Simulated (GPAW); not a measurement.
**AlN: what the settings do to the optical spectrum**

How far do the settings move the optical read-outs of AlN?

Main program and level: GPAW 26.7.0; DFT, LDA, plane-wave PAW (GPAW data sets), scalar-relativistic, RPA, optical limit.

## (1) The structure

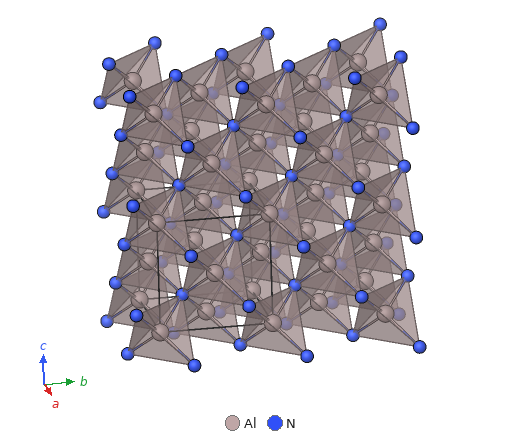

Start, viewed slightly off an axis; aluminium light grey, nitrogen blue. 1×2×2 cells are drawn. This picture shows the conventional cell, with its axes. Some periodic images of atoms are drawn too.

## (2) Ground state

The self-consistent density comes first; it also tells whether there is a gap, which decides the occupations and the need for a Drude term.

This step: DFT, LDA, plane-wave PAW (GPAW data sets), scalar-relativistic, ground state (GPAW 26.7.0).

Contents of gs.py:

```python
from ase import Atoms
from ase.dft.bandgap import bandgap
from gpaw import GPAW, PW, FermiDirac

atoms = Atoms(['Al', 'N'],
              cell=[[0.000000000000, 2.183993559600, 2.183993559600],
                    [2.183993559600, 0.000000000000, 2.183993559600],
                    [2.183993559600, 2.183993559600, 0.000000000000]],
              scaled_positions=[[0.000000000000, 0.000000000000, 0.000000000000],
                                [0.250000000000, 0.250000000000, 0.250000000000]],
              pbc=[True, True, True])
atoms.calc = GPAW(mode=PW(450), xc='LDA', kpts={'size': (9, 9, 9), 'gamma': True},
                  occupations=FermiDirac(0.05), maxiter=150, txt='gs.txt')
print('energy (eV)', atoms.get_potential_energy())
print('Fermi level (eV)', atoms.calc.get_fermi_level())
print('valence electrons', atoms.calc.get_number_of_electrons())
print('gap (eV)', bandgap(atoms.calc, output=None)[0])
print('direct gap (eV)', bandgap(atoms.calc, direct=True, output=None)[0])
atoms.calc.write('gs.gpw')
```

Launch:

```sh
> OMP_NUM_THREADS=1 python gs.py
```

Numbers of over 12 decimals in the logs are rounded to 6 here.

The program printed:

```text
__  _  _
 | _ |_)|_||  |
 |__||  | ||/\| - 26.7.0

Versions:
  Python: 3.12.14
  ASE:    3.29.0
  Numpy:  2.5.5
  Scipy:  1.18.1
  Libxc:  7.0.0

Input parameters:
  mode=PW(ecut=450.000000),
  kpts=MonkhorstPack(size=(9, 9, 9), gamma=True),
  maxiter=150,
  occupations=Occupations(name='fermi-dirac', width=0.05, fixmagmom=False),
  xc=XC(name='LDA')

Diagonalizing LCAO Hamiltonian
Converting LCAO to pw mode

[...]
|          6 |        18.061 |     0.000 |
|          7 |        18.061 |     0.000 |

Gap: 3.354 eV
Transition (v -> c):
  (s=0, k=0, n=3, [0.00, 0.00, 0.00]) -> (s=0, k=30, n=4, [0.44, 0.44, 0.00])
Direct/indirect transitions are different
Direct gap: 4.082 eV
Transition at: (s=0, k=0, n=3, [0.00, 0.00, 0.00])

--- standard output ---
energy (eV) -15.234444
Fermi level (eV) 6.731299
valence electrons 8.0
gap (eV) 3.354212
direct gap (eV) 4.082440
[key lines of the parts left out:]
Converged in 8 steps
Free energy:     -15.234444
dipole moment: (-8.689259, -8.689259, -8.689259)  # |e|*Ang
```

Wall time 3.7 s (1 thread of Arm Neoverse V1, shared host); peak memory 0.12 GiB.

Numbers from this step:

* energy: -15.23 eV
* Fermi energy: 6.731 eV
* gap on the k-mesh: 3.354 eV
* direct gap on the mesh: 4.082 eV
* electrons: 8

There is a gap, 3.35 eV on this mesh (points off the mesh can give less), so no carriers' term is needed.

## (3) Bands for the response

The response needs many more empty bands than the density does.

This step: DFT, LDA, plane-wave PAW (GPAW data sets), scalar-relativistic, bands at fixed density (GPAW 26.7.0).

Contents of nscf.py:

```python
from ase.dft.bandgap import bandgap
from gpaw import GPAW, FermiDirac

calc = GPAW('gs.gpw').fixed_density(kpts={'size': (16, 16, 16), 'gamma': True}, nbands=23, convergence={'bands': 17},
                                    occupations=FermiDirac(0.001), txt='nscf.txt')
print('gap (eV)', bandgap(calc, output=None)[0])
print('direct gap (eV)', bandgap(calc, direct=True, output=None)[0])
print('top band over the Fermi level (eV)', min(calc.get_eigenvalues(kpt=k)[16] for k in range(len(calc.get_ibz_k_points()))) - calc.get_fermi_level())
calc.write('full.gpw', mode='all')
```

Launch:

```sh
> OMP_NUM_THREADS=1 python nscf.py
```

The program printed:

```text
Diagonalizing LCAO Hamiltonian
Converting LCAO to pw mode
convergence criteria:
- Maximum integral of absolute [eigenst]ate change: 4e-08 eV^2 / valence electron
maximum number of iterations: 150

SCF iterations
|iter     |      energy | eigst |  dens |
|iter:   1||             | +2.99 |       |
|iter:   2||             | +1.25 |       |
|iter:   3||             | -1.29 |       |
|iter:   4||             | -3.07 |       |
|iter:   5||             | -5.20 |       |
|iter:   6||             | -6.83 |       |
|iter:   7||             | -7.84c|       |
SCF steps: 7
  __  _  _
 | _ |_)|_||  |
 |__||  | ||/\| - 26.7.0

Versions:
  Python: 3.12.14
  ASE:    3.29.0
  Numpy:  2.5.5
  Scipy:  1.18.1
  Libxc:  7.0.0

Input parameters:
  mode=PW(ecut=450.000000),
  convergence={'bands': 17},
  gpts=array([16, 16, 16]),
  kpts=MonkhorstPack(size=(16, 16, 16), gamma=True),
  maxiter=150,
  nbands=23,
  occupations=Occupations(name='fermi-dirac', width=0.001, fixmagmom=False),
  parallel={},
  xc=XC(name='LDA')

--- standard output ---
gap (eV) 3.168948
direct gap (eV) 4.082440
top band over the Fermi level (eV) 29.270632
```

The job ended after 20 s (1 thread; peak memory 0.16 GiB).

This step gave:

```
gap on the k-mesh : 3.169 eV
```

## (4) Dielectric function, RPA

Local fields let the induced charge screen the field inside the cell, which as a rule lowers ε, most along directions where the density is uneven.

This step: DFT, LDA, plane-wave PAW (GPAW data sets), scalar-relativistic, RPA, optical limit (GPAW 26.7.0).

Contents of df.py:

```python
from gpaw.response.df import DielectricFunction

df = DielectricFunction('full.gpw', frequencies={'type': 'nonlinear', 'domega0': 0.03, 'omega2': 8},
                        ecut=80,
                        eta=0.1,
                        nbands=17,
                        txt='df.txt')
for direction in ['x']:
    df.get_dielectric_function(xc='RPA', direction=direction, filename=f'df_{direction}.csv')
```

Launch:

```sh
> OMP_NUM_THREADS=1 python df.py
```

The program printed:

```text
Using integrator: PointIntegrator
NonLinearFrequencyDescriptor(from 0.000 to 50.622 eV, 467 points)
Nonperiodic BCs:  [False False False]
Using integrator: PointIntegrator
NonLinearFrequencyDescriptor(from 0.000 to 50.622 eV, 467 points)
Nonperiodic BCs:  [False False False]

Calculating chi0 body with:
    Ground state adapter containing:
    Number of spins: 1
    Number of kpoints: 4096
    Number of irreducible kpoints: 145
    Number of completely occupied states: 4
    Number of partially occupied states: 4

    Linear response parametrization:
    q_c: [0.0, 0.0, 0.0]
[...]
Calculating chi0 optical extensions with:
    Ground state adapter containing:
    Number of spins: 1
    Number of kpoints: 4096
    Number of irreducible kpoints: 145
    Number of completely occupied states: 4
    Number of partially occupied states: 4

    Linear response parametrization:
    Number of frequency points: 467
    Planewave cutoff: 80.0
    Number of bands: 17
    Number of planewaves: 27
    Broadening (eta): 0.1
Integrating chi0 head and wings.

Symmetries of q_c:
    Direct symmetries (Uq -> q): 24
    Indirect symmetries (TUq -> q): 24
In total 48 allowed symmetries.

145 groups of equivalent kpoints. 96.4599609375% reduction.

Integral kind: spectral function wings
```

The job ended after 4.3 s (1 thread; peak memory 0.21 GiB).

This step gave:

| Property | Result |
| --- | --- |
| electronic dielectric constant ε∞, mean over x, y and z (by symmetry where fewer were run) | 4.487 |
| main peak of Im epsilon, first axis | 7.599 eV |

The Im ε, E ∥ x has structure finer than the step of the table below, so its rows give means over 0.5 eV, whole bins alone (the curve runs from 0 to 15.0 eV). Peaks (eV: height): 7.61: 8.12, 9.82: 4.77, 11.03: 4.95, 12.75: 5.01.

Values under the direct gap are tails of Lorentzian lines. The Im ε, E ∥ x by photon energy; means over each step:

```tsv
photon energy (eV)	Im ε, E ∥ x
0.5	0.00548
1.0	0.0113
1.5	0.0181
2.0	0.0263
2.5	0.0375
3.0	0.0543
3.5	0.0866
4.0	0.238
4.5	0.787
5.0	1.67
5.5	2.74
6.0	3.93
6.5	4.80
7.0	6.63
7.5	7.50
8.0	7.10
8.5	3.84
9.0	2.78
9.5	4.13
10.0	4.30
10.5	4.21
11.0	4.59
11.5	4.30
12.0	4.17
12.5	4.62
13.0	4.40
13.5	3.39
14.0	3.05
14.5	2.84
```

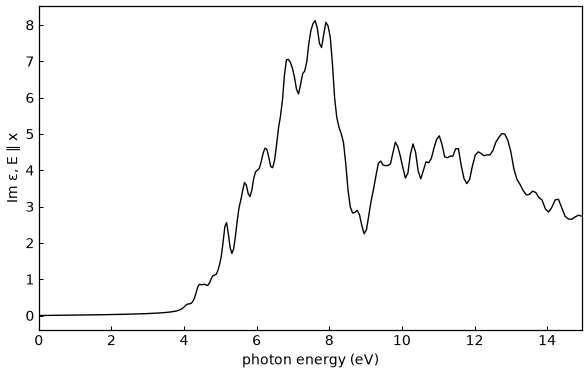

Im ε, E ∥ x, plotted against photon energy.

## (5) Long-range kernel, α = 0.1 with scissors of 1.5 eV

The long-range kernel −α/q² adds an attraction of electron and hole with one typed parameter; it suits continuum excitons, not bound series.

This step: DFT, LDA, plane-wave PAW (GPAW data sets), scalar-relativistic, linear-response TDDFT with the long-range kernel, α = 0.1, optical limit (GPAW 26.7.0).

df.py: that of step 4 with these lines changed.

```diff
@@ -6,4 +6,5 @@
                         nbands=17,
+                        eshift=1.5,
                         txt='df.txt')
 for direction in ['x']:
-    df.get_dielectric_function(xc='RPA', direction=direction, filename=f'df_{direction}.csv')
+    df.get_dielectric_function(xc='LR0.1', direction=direction, filename=f'df_{direction}.csv')
```

Launch:

```sh
> OMP_NUM_THREADS=1 python df.py
```

The program printed:

```text
Using integrator: PointIntegrator
NonLinearFrequencyDescriptor(from 0.000 to 50.622 eV, 467 points)
Nonperiodic BCs:  [False False False]
Using integrator: PointIntegrator
NonLinearFrequencyDescriptor(from 0.000 to 50.622 eV, 467 points)
Nonperiodic BCs:  [False False False]

Calculating chi0 body with:
    Ground state adapter containing:
    Number of spins: 1
    Number of kpoints: 4096
    Number of irreducible kpoints: 145
    Number of completely occupied states: 4
    Number of partially occupied states: 4

    Linear response parametrization:
    q_c: [0.0, 0.0, 0.0]
[...]
Calculating chi0 optical extensions with:
    Ground state adapter containing:
    Number of spins: 1
    Number of kpoints: 4096
    Number of irreducible kpoints: 145
    Number of completely occupied states: 4
    Number of partially occupied states: 4

    Linear response parametrization:
    Number of frequency points: 467
    Planewave cutoff: 80.0
    Number of bands: 17
    Number of planewaves: 27
    Broadening (eta): 0.1
Integrating chi0 head and wings.

Symmetries of q_c:
    Direct symmetries (Uq -> q): 24
    Indirect symmetries (TUq -> q): 24
In total 48 allowed symmetries.

145 groups of equivalent kpoints. 96.4599609375% reduction.

Integral kind: spectral function wings
```

Elapsed: 4.2 s, on 1 thread; peak memory 0.21 GiB.

Read-outs, printed or worked out from the files:

```
electronic dielectric constant ε∞, mean over x, y and z (by symmetry where fewer were run) : 4.060
main peak of Im epsilon, first axis                                                        : 9.076 eV
```

The Im ε has structure finer than the step of the table below, so its rows give means over 1 eV, whole bins alone (the curve runs from 0 to 15.0 eV). Peaks (eV: height): base run 7.6: 8.12, 9.8: 4.77, 11.0: 4.95, 12.8: 5.01; long-range kernel, α = 0.1 with scissors of 1.5 eV 8.3: 7.67, 9.1: 8.40, 12.5: 4.93, 14.2: 4.93.

The runs together. Table of Im ε by photon energy; means over each step:

```tsv
photon energy (eV)	base run	long-range kernel, α = 0.1 with scissors of 1.5 eV
1	0.0115	0.00666
2	0.0267	0.0146
3	0.0560	0.0257
4	0.319	0.0455
5	1.58	0.110
6	3.88	0.848
7	6.42	3.11
8	6.69	5.68
9	3.16	7.58
10	4.28	4.12
11	4.42	4.04
12	4.24	4.31
13	4.26	4.28
14	3.12	4.59
```

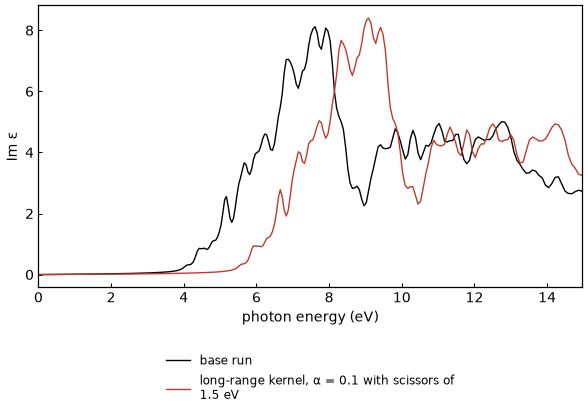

Im ε, plotted against photon energy.

ε∞ goes from 4.49 to 4.06 and the main peak goes from 7.60 to 9.08 eV, at about the same cost with the bands' step included (this step alone took 4.2 s, against 4.3 s). Kernel and scissors change together here, so their effects are mixed.

## (6) Another setting tried

In this try the input is made faulty on purpose, to show what that does.

This step: DFT, LDA, plane-wave PAW (GPAW data sets), scalar-relativistic, RPA, optical limit (GPAW 26.7.0).

Contents of df.py:

```python
from gpaw.response.df import DielectricFunction

df = DielectricFunction('full.gpw', frequencies={'type': 'nonlinear', 'domega0': 0.03, 'omega2': 8},
                        ecut=80,
                        eta=0.1,
                        nbands=17,
                        txt='df.txt')
for direction in ['w']:
    df.get_dielectric_function(xc='RPA', direction=direction, filename=f'df_{direction}.csv')
```

Launch:

```sh
> OMP_NUM_THREADS=1 python df.py
```

The program printed:

```text
Using integrator: PointIntegrator
NonLinearFrequencyDescriptor(from 0.000 to 50.622 eV, 467 points)
Nonperiodic BCs:  [False False False]
Using integrator: PointIntegrator
NonLinearFrequencyDescriptor(from 0.000 to 50.622 eV, 467 points)
Nonperiodic BCs:  [False False False]

Calculating chi0 body with:
    Ground state adapter containing:
    Number of spins: 1
    Number of kpoints: 4096
    Number of irreducible kpoints: 145
    Number of completely occupied states: 4
    Number of partially occupied states: 4

    Linear response parametrization:
    q_c: [0.0, 0.0, 0.0]
    Number of frequency points: 467
    Planewave cutoff: 80.0
    Number of bands: 17
    Number of planewaves: 27
    Broadening (eta): 0.1

Integrating chi0 body.

Symmetries of q_c:
    Direct symmetries (Uq -> q): 24
    Indirect symmetries (TUq -> q): 24
In total 48 allowed symmetries.

145 groups of equivalent kpoints. 96.4599609375% reduction.

Integral kind: spectral function

Calculating chi0 optical extensions with:
    Ground state adapter containing:
    Number of spins: 1
    Number of kpoints: 4096
    Number of irreducible kpoints: 145
    Number of completely occupied states: 4
    Number of partially occupied states: 4

    Linear response parametrization:
    Number of frequency points: 467
    Planewave cutoff: 80.0
    Number of bands: 17
    Number of planewaves: 27
    Broadening (eta): 0.1
Integrating chi0 head and wings.

Symmetries of q_c:
    Direct symmetries (Uq -> q): 24
    Indirect symmetries (TUq -> q): 24
In total 48 allowed symmetries.

145 groups of equivalent kpoints. 96.4599609375% reduction.

Integral kind: spectral function wings

--- standard output ---
[traceback left out]
KeyError: 'w'
```

The job ended after 4.4 s (1 thread; peak memory 0.21 GiB).

The run ended with an error.

The fault put into the input: a direction that is no axis.

The base run's input doesn't have this fault.

## (7) Tetrahedron sum

Tetrahedron integration interpolates energies linearly between mesh points.

df.py: that of step 6 with these lines changed.

```diff
@@ -6,4 +6,5 @@
                         nbands=17,
+                        integrationmode='tetrahedron integration',
                         txt='df.txt')
-for direction in ['w']:
+for direction in ['x']:
     df.get_dielectric_function(xc='RPA', direction=direction, filename=f'df_{direction}.csv')
```

Launch:

```sh
> OMP_NUM_THREADS=1 python df.py
```

The program printed:

```text
Using integrator: TetrahedronIntegrator
NonLinearFrequencyDescriptor(from 0.000 to 50.622 eV, 467 points)
Nonperiodic BCs:  [False False False]
Using integrator: TetrahedronIntegrator
NonLinearFrequencyDescriptor(from 0.000 to 50.622 eV, 467 points)
Nonperiodic BCs:  [False False False]

Calculating chi0 body with:
    Ground state adapter containing:
    Number of spins: 1
    Number of kpoints: 4096
    Number of irreducible kpoints: 145
    Number of completely occupied states: 4
    Number of partially occupied states: 4

    Linear response parametrization:
[...]
Calculating chi0 optical extensions with:
    Ground state adapter containing:
    Number of spins: 1
    Number of kpoints: 4096
    Number of irreducible kpoints: 145
    Number of completely occupied states: 4
    Number of partially occupied states: 4

    Linear response parametrization:
    Number of frequency points: 467
    Planewave cutoff: 80.0
    Number of bands: 17
    Number of planewaves: 27
    Broadening (eta): 0.1
Integrating chi0 head and wings.

Symmetries of q_c:
    Direct symmetries (Uq -> q): 24
    Indirect symmetries (TUq -> q): 24
In total 48 allowed symmetries.

145 groups of equivalent kpoints. 96.4599609375% reduction.
```

Run time: 6.7 s. Hardware: 1 thread; peak memory 0.22 GiB.

Numbers from this step:

```
electronic dielectric constant ε∞, mean over x, y and z (by symmetry where fewer were run) : 4.471
main peak of Im epsilon, first axis                                                        : 7.899 eV
```

The tetrahedron sum gives smoother curves; where it departs from the point sum, at least one of the two isn't converged on this mesh.

The Im ε has structure finer than the step of the table below, so its rows give means over 0.5 eV, whole bins alone (the curve runs from 0 to 15.0 eV). Peaks (eV: height): base run 7.61: 8.12, 9.82: 4.77, 11.03: 4.95, 12.75: 5.01; tetrahedron sum 7.91: 8.41, 11.10: 5.09, 12.67: 5.09.

The runs together. The Im ε by photon energy; means over each step:

```tsv
photon energy (eV)	base run	tetrahedron sum
0.5	0.00548	0.00533
1.0	0.0113	0.0110
1.5	0.0181	0.0175
2.0	0.0263	0.0254
2.5	0.0375	0.0359
3.0	0.0543	0.0512
3.5	0.0866	0.0780
4.0	0.238	0.169
4.5	0.787	0.669
5.0	1.67	1.33
5.5	2.74	2.68
6.0	3.93	3.79
6.5	4.80	4.99
7.0	6.63	6.63
7.5	7.50	7.50
8.0	7.10	7.72
8.5	3.84	3.76
9.0	2.78	2.68
9.5	4.13	3.93
10.0	4.30	4.26
10.5	4.21	4.21
11.0	4.59	4.83
11.5	4.30	4.16
12.0	4.17	4.14
12.5	4.62	4.73
13.0	4.40	4.42
13.5	3.39	3.47
14.0	3.05	3.01
14.5	2.84	3.01
```

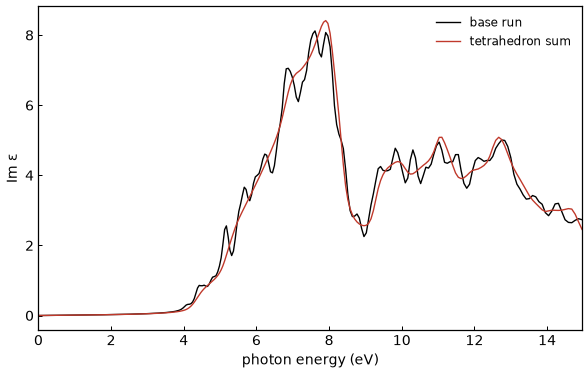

Im ε against photon energy.

ε∞ goes from 4.49 to 4.47 and the main peak goes from 7.60 to 7.90 eV, at about the same cost with the bands' step included (this step alone took 6.7 s, against 4.3 s).

## (8) ALDA kernel

ALDA on top of RPA lets exchange and correlation respond too.

This step: DFT, LDA, plane-wave PAW (GPAW data sets), scalar-relativistic, linear-response TDDFT with the ALDA kernel, optical limit (GPAW 26.7.0).

Contents of df.py:

```python
from gpaw.response.df import DielectricFunction

df = DielectricFunction('full.gpw', frequencies={'type': 'nonlinear', 'domega0': 0.03, 'omega2': 8},
                        ecut=80,
                        eta=0.1,
                        nbands=17,
                        txt='df.txt')
for direction in ['x']:
    df.get_dielectric_function(xc='ALDA', direction=direction, filename=f'df_{direction}.csv')
```

Launch:

```sh
> OMP_NUM_THREADS=1 python df.py
```

The program printed:

```text
Using integrator: PointIntegrator
NonLinearFrequencyDescriptor(from 0.000 to 50.622 eV, 467 points)
Nonperiodic BCs:  [False False False]
Using integrator: PointIntegrator
NonLinearFrequencyDescriptor(from 0.000 to 50.622 eV, 467 points)
Nonperiodic BCs:  [False False False]

Calculating chi0 body with:
    Ground state adapter containing:
    Number of spins: 1
    Number of kpoints: 4096
    Number of irreducible kpoints: 145
    Number of completely occupied states: 4
    Number of partially occupied states: 4

    Linear response parametrization:
    q_c: [0.0, 0.0, 0.0]
[...]
Calculating chi0 optical extensions with:
    Ground state adapter containing:
    Number of spins: 1
    Number of kpoints: 4096
    Number of irreducible kpoints: 145
    Number of completely occupied states: 4
    Number of partially occupied states: 4

    Linear response parametrization:
    Number of frequency points: 467
    Planewave cutoff: 80.0
    Number of bands: 17
    Number of planewaves: 27
    Broadening (eta): 0.1
Integrating chi0 head and wings.

Symmetries of q_c:
    Direct symmetries (Uq -> q): 24
    Indirect symmetries (TUq -> q): 24
In total 48 allowed symmetries.

145 groups of equivalent kpoints. 96.4599609375% reduction.

Integral kind: spectral function wings
```

Wall time 5.1 s (1 thread); peak memory 0.36 GiB.

Read-outs, printed or worked out from the files:

| Property | Result |
| --- | --- |
| electronic dielectric constant ε∞, mean over x, y and z (by symmetry where fewer were run) | 4.692 |
| main peak of Im epsilon, first axis | 7.527 eV |

The Im ε has structure finer than the step of the table below, so its rows give means over 1 eV, whole bins alone (the curve runs from 0 to 15.0 eV). Peaks (eV: height): base run 7.6: 8.12, 9.8: 4.77, 11.0: 4.95, 12.8: 5.01; ALDA kernel 6.8: 8.14, 7.6: 8.42, 9.8: 4.70, 11.0: 5.27, 12.8: 5.25.

The runs together. The Im ε by photon energy; means over each step:

```tsv
photon energy (eV)	base run	ALDA kernel
1	0.0115	0.0127
2	0.0267	0.0297
3	0.0560	0.0628
4	0.319	0.364
5	1.58	1.87
6	3.88	4.62
7	6.42	7.25
8	6.69	6.60
9	3.16	3.20
10	4.28	4.23
11	4.42	4.69
12	4.24	4.49
13	4.26	4.35
14	3.12	3.09
```

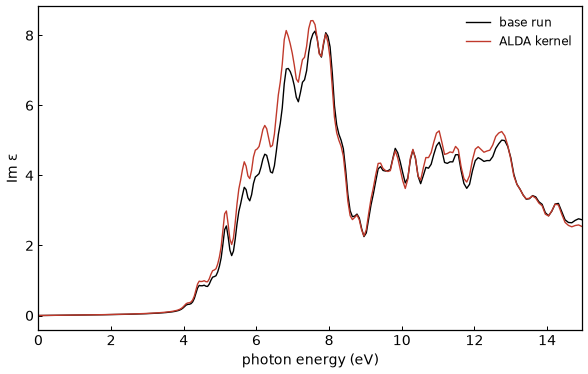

Im ε, plotted against photon energy.

ε∞ goes from 4.49 to 4.69 and the main peak goes from 7.60 to 7.53 eV, at about the same cost with the bands' step included (this step alone took 5.1 s, against 4.3 s).

(Part 1 of 2 ends here.)

[Machine, clock and banner lines and Python warnings are left out of the logs.]

[Logs are printed without paths, hosts, clocks, repeated set-up lines and the standing remarks that a program may print on its own settings, such as how far it seeks lower states.]

[Hosts, paths, dates, database ids (printed as entryN), source tags and the programs' standing remarks are cut or masked in the printed files.]
